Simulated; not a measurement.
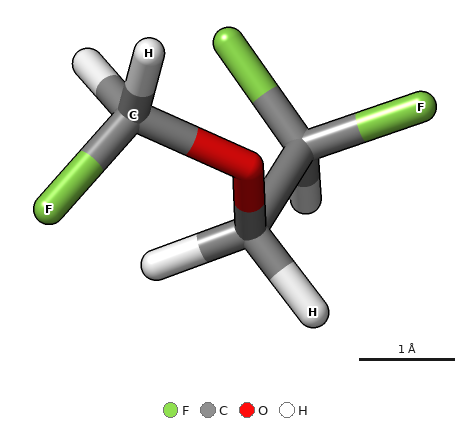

*The structure as given in the input (stick view, seen at a tilt).*

Bond lengths as drawn: C–C 1.51 Å, C–F 1.35 to 1.38 Å, C–H 1.09 to 1.10 Å and C–O 1.37 to 1.41 Å.

C$_{3}$H$_{5}$F$_{3}$O: molecular dynamics (part 1 of 2)

- system: C$_{3}$H$_{5}$F$_{3}$O, SMILES FCOCC(F)F
- method: RKS PBE/6-31G*

The geometry comes from this level: PBE0-D4/def2-TZVP.

### Output
```
Functional definition: PBE
  name "PBE"
  cite "Perdew, Burke & Ernzerhof, Phys. Rev. Lett. 77, 3865 (1996) doi:10.1103/PhysRevLett.77.3865"
  parent pbe
  parameter kappa = 0.804
  parameter beta = 0.06672455060314922
  exchange = pbe_x(kappa = kappa, mu = beta*pi^2/3)
  correlation = pbe_c(beta = beta)
1236 factors; their error is unknown
mean field evaluation 1: about -13370.8309 eV, gradient 4.9e1 eV
mean field evaluation 2: about -13366.6900 eV, gradient 6.8e1 eV
mean field evaluation 4: about -13375.3025 eV, gradient 3.8e0 eV
mean field evaluation 8: about -13375.2294 eV, gradient 3.7e-1 eV
mean field evaluation 16: about -13375.2297 eV, gradient 1.7e-4 eV
mean field -13375.22967723 eV, -491.5306245820 hartree, gradient 1.9e-5 eV, S^2 0.000000; 0 other end points of the search recorded, 0 dependent functions left out
the calculation of the forces begins
reference -13375.22969588 eV, -491.5306252672 hartree; 29, 29 occupied and 86, 86 virtual orbitals, 1236 factors
md step     0: t =     0.00 fs  T =   300.0 K  F+E_penalty+E_count = -13375.22967723 eV  E_kin = 0.387780 eV  conserved = -13374.84189723 eV  (28 SCF iters)
these checks for a lower state are left out or cut short: starts, cluster_reference, orbital_swaps, neighbouring_geometries, increment
1236 factors; their error is unknown
mean field -13375.22948889 eV, -491.5306176604 hartree, gradient 8.2e-6 eV, S^2 0.000000; 0 other end points of the search recorded, 0 dependent functions left out
the calculation of the forces begins
reference -13375.22950758 eV, -491.5306183475 hartree; 29, 29 occupied and 86, 86 virtual orbitals, 1236 factors
md step     1: t =     0.50 fs  T =   300.0 K  F+E_penalty+E_count = -13375.22948889 eV  E_kin = 0.387768 eV  conserved = -13374.84172074 eV  (31 SCF iters)
[... from here on the SCF iterations and repeated set-up lines of each step are left out, up to the last step ...]
md step     2: t =     1.00 fs  T =   284.0 K  F+E_penalty+E_count = -13375.20834679 eV  E_kin = 0.367091 eV  conserved = -13374.84125599 eV  (32 SCF iters)
md step     3: t =     1.50 fs  T =   257.1 K  F+E_penalty+E_count = -13375.17297984 eV  E_kin = 0.332277 eV  conserved = -13374.84070375 eV  (32 SCF iters)
md step     4: t =     2.00 fs  T =   225.5 K  F+E_penalty+E_count = -13375.13172190 eV  E_kin = 0.291509 eV  conserved = -13374.84021767 eV  (31 SCF iters)
md step     5: t =     2.50 fs  T =   195.1 K  F+E_penalty+E_count = -13375.09209671 eV  E_kin = 0.252232 eV  conserved = -13374.83987491 eV  (31 SCF iters)
md step     6: t =     3.00 fs  T =   170.1 K  F+E_penalty+E_count = -13375.05952283 eV  E_kin = 0.219856 eV  conserved = -13374.83968704 eV  (32 SCF iters)
md step     7: t =     3.50 fs  T =   152.7 K  F+E_penalty+E_count = -13375.03702523 eV  E_kin = 0.197426 eV  conserved = -13374.83963160 eV  (32 SCF iters)
md step     8: t =     4.00 fs  T =   143.8 K  F+E_penalty+E_count = -13375.02550720 eV  E_kin = 0.185873 eV  conserved = -13374.83968351 eV  (32 SCF iters)
md step     9: t =     4.50 fs  T =   142.6 K  F+E_penalty+E_count = -13375.02411632 eV  E_kin = 0.184354 eV  conserved = -13374.83983273 eV  (32 SCF iters)
md step    10: t =     5.00 fs  T =   147.3 K  F+E_penalty+E_count = -13375.03044113 eV  E_kin = 0.190459 eV  conserved = -13374.84007846 eV  (32 SCF iters)
md step    11: t =     5.50 fs  T =   155.0 K  F+E_penalty+E_count = -13375.04059450 eV  E_kin = 0.200310 eV  conserved = -13374.84041254 eV  (32 SCF iters)
md step    12: t =     6.00 fs  T =   161.6 K  F+E_penalty+E_count = -13375.04948047 eV  E_kin = 0.208863 eV  conserved = -13374.84078388 eV  (32 SCF iters)
md step    13: t =     6.50 fs  T =   163.1 K  F+E_penalty+E_count = -13375.05170158 eV  E_kin = 0.210835 eV  conserved = -13374.84107743 eV  (32 SCF iters)
md step    14: t =     7.00 fs  T =   156.7 K  F+E_penalty+E_count = -13375.04339497 eV  E_kin = 0.202529 eV  conserved = -13374.84112516 eV  (32 SCF iters)
md step    15: t =     7.50 fs  T =   142.5 K  F+E_penalty+E_count = -13375.02472776 eV  E_kin = 0.184248 eV  conserved = -13374.84078825 eV  (31 SCF iters)
md step    16: t =     8.00 fs  T =   125.3 K  F+E_penalty+E_count = -13375.00175316 eV  E_kin = 0.162008 eV  conserved = -13374.84010289 eV  (31 SCF iters)
md step    17: t =     8.50 fs  T =   113.4 K  F+E_penalty+E_count = -13374.98552788 eV  E_kin = 0.146557 eV  conserved = -13374.83937719 eV  (50 SCF iters)
md step    18: t =     9.00 fs  T =   115.0 K  F+E_penalty+E_count = -13374.98728737 eV  E_kin = 0.148677 eV  conserved = -13374.83906765 eV  (32 SCF iters)
md step    19: t =     9.50 fs  T =   133.7 K  F+E_penalty+E_count = -13375.01169884 eV  E_kin = 0.172783 eV  conserved = -13374.83943360 eV  (32 SCF iters)
md step    20: t =    10.00 fs  T =   165.1 K  F+E_penalty+E_count = -13375.05313104 eV  E_kin = 0.213429 eV  conserved = -13374.84029808 eV  (32 SCF iters)
md step    21: t =    10.50 fs  T =   199.4 K  F+E_penalty+E_count = -13375.09825575 eV  E_kin = 0.257760 eV  conserved = -13374.84119189 eV  (32 SCF iters)
md step    22: t =    11.00 fs  T =   225.9 K  F+E_penalty+E_count = -13375.13294915 eV  E_kin = 0.292049 eV  conserved = -13374.84171826 eV  (32 SCF iters)
md step    23: t =    11.50 fs  T =   237.9 K  F+E_penalty+E_count = -13375.14835645 eV  E_kin = 0.307551 eV  conserved = -13374.84176030 eV  (32 SCF iters)
md step    24: t =    12.00 fs  T =   234.1 K  F+E_penalty+E_count = -13375.14295367 eV  E_kin = 0.302616 eV  conserved = -13374.84143499 eV  (32 SCF iters)
md step    25: t =    12.50 fs  T =   217.6 K  F+E_penalty+E_count = -13375.12103879 eV  E_kin = 0.281331 eV  conserved = -13374.84094397 eV  (32 SCF iters)
md step    26: t =    13.00 fs  T =   193.9 K  F+E_penalty+E_count = -13375.08977552 eV  E_kin = 0.250685 eV  conserved = -13374.84045758 eV  (32 SCF iters)
md step    27: t =    13.50 fs  T =   168.6 K  F+E_penalty+E_count = -13375.05655438 eV  E_kin = 0.217969 eV  conserved = -13374.84007190 eV  (32 SCF iters)
md step    28: t =    14.00 fs  T =   146.4 K  F+E_penalty+E_count = -13375.02740513 eV  E_kin = 0.189185 eV  conserved = -13374.83981497 eV  (31 SCF iters)
md step    29: t =    14.50 fs  T =   130.3 K  F+E_penalty+E_count = -13375.00642245 eV  E_kin = 0.168437 eV  conserved = -13374.83967994 eV  (32 SCF iters)
md step    30: t =    15.00 fs  T =   122.2 K  F+E_penalty+E_count = -13374.99578058 eV  E_kin = 0.157918 eV  conserved = -13374.83965311 eV  (32 SCF iters)
md step    31: t =    15.50 fs  T =   122.3 K  F+E_penalty+E_count = -13374.99589523 eV  E_kin = 0.158050 eV  conserved = -13374.83973312 eV  (32 SCF iters)
md step    32: t =    16.00 fs  T =   129.6 K  F+E_penalty+E_count = -13375.00545185 eV  E_kin = 0.167515 eV  conserved = -13374.83993052 eV  (32 SCF iters)
md step    33: t =    16.50 fs  T =   141.7 K  F+E_penalty+E_count = -13375.02129774 eV  E_kin = 0.183157 eV  conserved = -13374.84025255 eV  (32 SCF iters)
md step    34: t =    17.00 fs  T =   154.7 K  F+E_penalty+E_count = -13375.03844506 eV  E_kin = 0.200019 eV  conserved = -13374.84067245 eV  (32 SCF iters)
md step    35: t =    17.50 fs  T =   163.9 K  F+E_penalty+E_count = -13375.05062035 eV  E_kin = 0.211918 eV  conserved = -13374.84109851 eV  (32 SCF iters)
md step    36: t =    18.00 fs  T =   164.8 K  F+E_penalty+E_count = -13375.05179874 eV  E_kin = 0.212994 eV  conserved = -13374.84136097 eV  (32 SCF iters)
md step    37: t =    18.50 fs  T =   155.0 K  F+E_penalty+E_count = -13375.03883575 eV  E_kin = 0.200296 eV  conserved = -13374.84125575 eV  (32 SCF iters)
md step    38: t =    19.00 fs  T =   136.6 K  F+E_penalty+E_count = -13375.01442274 eV  E_kin = 0.176612 eV  conserved = -13374.84067710 eV  (31 SCF iters)
md step    39: t =    19.50 fs  T =   117.2 K  F+E_penalty+E_count = -13374.98833958 eV  E_kin = 0.151550 eV  conserved = -13374.83979119 eV  (32 SCF iters)
md step    40: t =    20.00 fs  T =   107.3 K  F+E_penalty+E_count = -13374.97459747 eV  E_kin = 0.138658 eV  conserved = -13374.83906598 eV  (32 SCF iters)
md step    41: t =    20.50 fs  T =   115.0 K  F+E_penalty+E_count = -13374.98434154 eV  E_kin = 0.148607 eV  conserved = -13374.83898930 eV  (32 SCF iters)
md step    42: t =    21.00 fs  T =   141.2 K  F+E_penalty+E_count = -13375.01872786 eV  E_kin = 0.182481 eV  conserved = -13374.83965395 eV  (32 SCF iters)
md step    43: t =    21.50 fs  T =   178.3 K  F+E_penalty+E_count = -13375.06759639 eV  E_kin = 0.230535 eV  conserved = -13374.84066539 eV  (32 SCF iters)
md step    44: t =    22.00 fs  T =   214.7 K  F+E_penalty+E_count = -13375.11521207 eV  E_kin = 0.277577 eV  conserved = -13374.84148492 eV  (32 SCF iters)
md step    45: t =    22.50 fs  T =   240.3 K  F+E_penalty+E_count = -13375.14828902 eV  E_kin = 0.310618 eV  conserved = -13374.84181085 eV  (32 SCF iters)
md step    46: t =    23.00 fs  T =   250.3 K  F+E_penalty+E_count = -13375.16079229 eV  E_kin = 0.323586 eV  conserved = -13374.84166266 eV  (32 SCF iters)
md step    47: t =    23.50 fs  T =   245.7 K  F+E_penalty+E_count = -13375.15401600 eV  E_kin = 0.317559 eV  conserved = -13374.84123664 eV  (32 SCF iters)
md step    48: t =    24.00 fs  T =   230.7 K  F+E_penalty+E_count = -13375.13383892 eV  E_kin = 0.298192 eV  conserved = -13374.84073975 eV  (32 SCF iters)
md step    49: t =    24.50 fs  T =   211.0 K  F+E_penalty+E_count = -13375.10759638 eV  E_kin = 0.272676 eV  conserved = -13374.84030742 eV  (49 SCF iters)
these checks for a lower state are left out or cut short: starts, cluster_reference, orbital_swaps, neighbouring_geometries, increment
1236 factors; their error is unknown
mean field evaluation 416: about -13375.1808 eV, gradient 2.0e-3 eV
mean field -13375.08190812 eV, -491.5251941674 hartree, gradient 8.9e-6 eV, S^2 0.000000; 0 other end points of the search recorded, 0 dependent functions left out
the calculation of the forces begins
reference -13375.08192702 eV, -491.5251948617 hartree; 29, 29 occupied and 86, 86 virtual orbitals, 1236 factors
1236 factors; their error is unknown
mean field -13375.08190812 eV, -491.5251941674 hartree, gradient 8.9e-6 eV, S^2 0.000000; 1 other end points of the search recorded, 0 dependent functions left out
the calculation of the forces begins
reference -13375.08192702 eV, -491.5251948617 hartree; 29, 29 occupied and 86, 86 virtual orbitals, 1236 factors
md step    50: t =    25.00 fs  T =   191.5 K  F+E_penalty+E_count = -13375.08190812 eV  E_kin = 0.247573 eV  conserved = -13374.83999414 eV  (49 SCF iters)
```

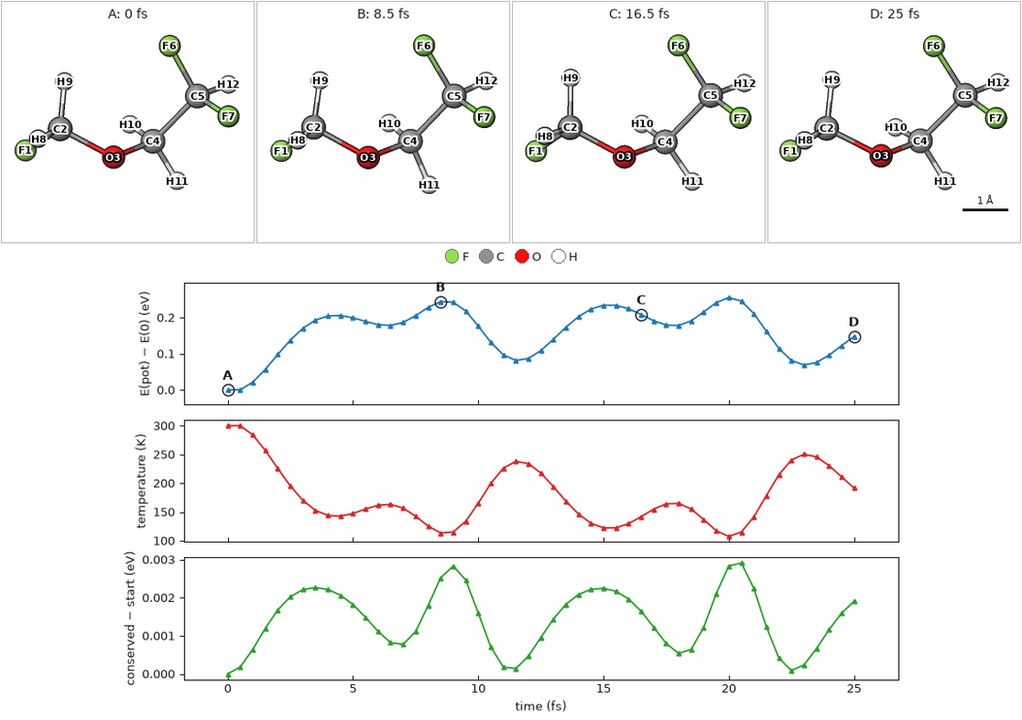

*Frames of the molecular dynamics (ball-and-stick, seen at a tilt) above the curves, on which the letters mark them.*

The trajectory kept here has 51 frames over 25 fs. The temperature starts at 300 K, ranges from 107 to 300 K and averages 169 K over the second half. The potential energy ends 0.148 eV above its first value. The conserved quantity stays within 0.0029 eV. After an unweighted best fit of the last frame on the first, the root-mean-square displacement is 0.06 Å, and H8 has moved furthest (0.11 Å).

A run of the calculation behind this (12 atoms in its input) took 54 s of wall time on 4 threads of Arm Neoverse V2. Command: `dft run in.yaml --threads 4 --pin off --events-out ev --progress --plain --max-ram 11315MiB`. The host was shared, and the program was a development build.
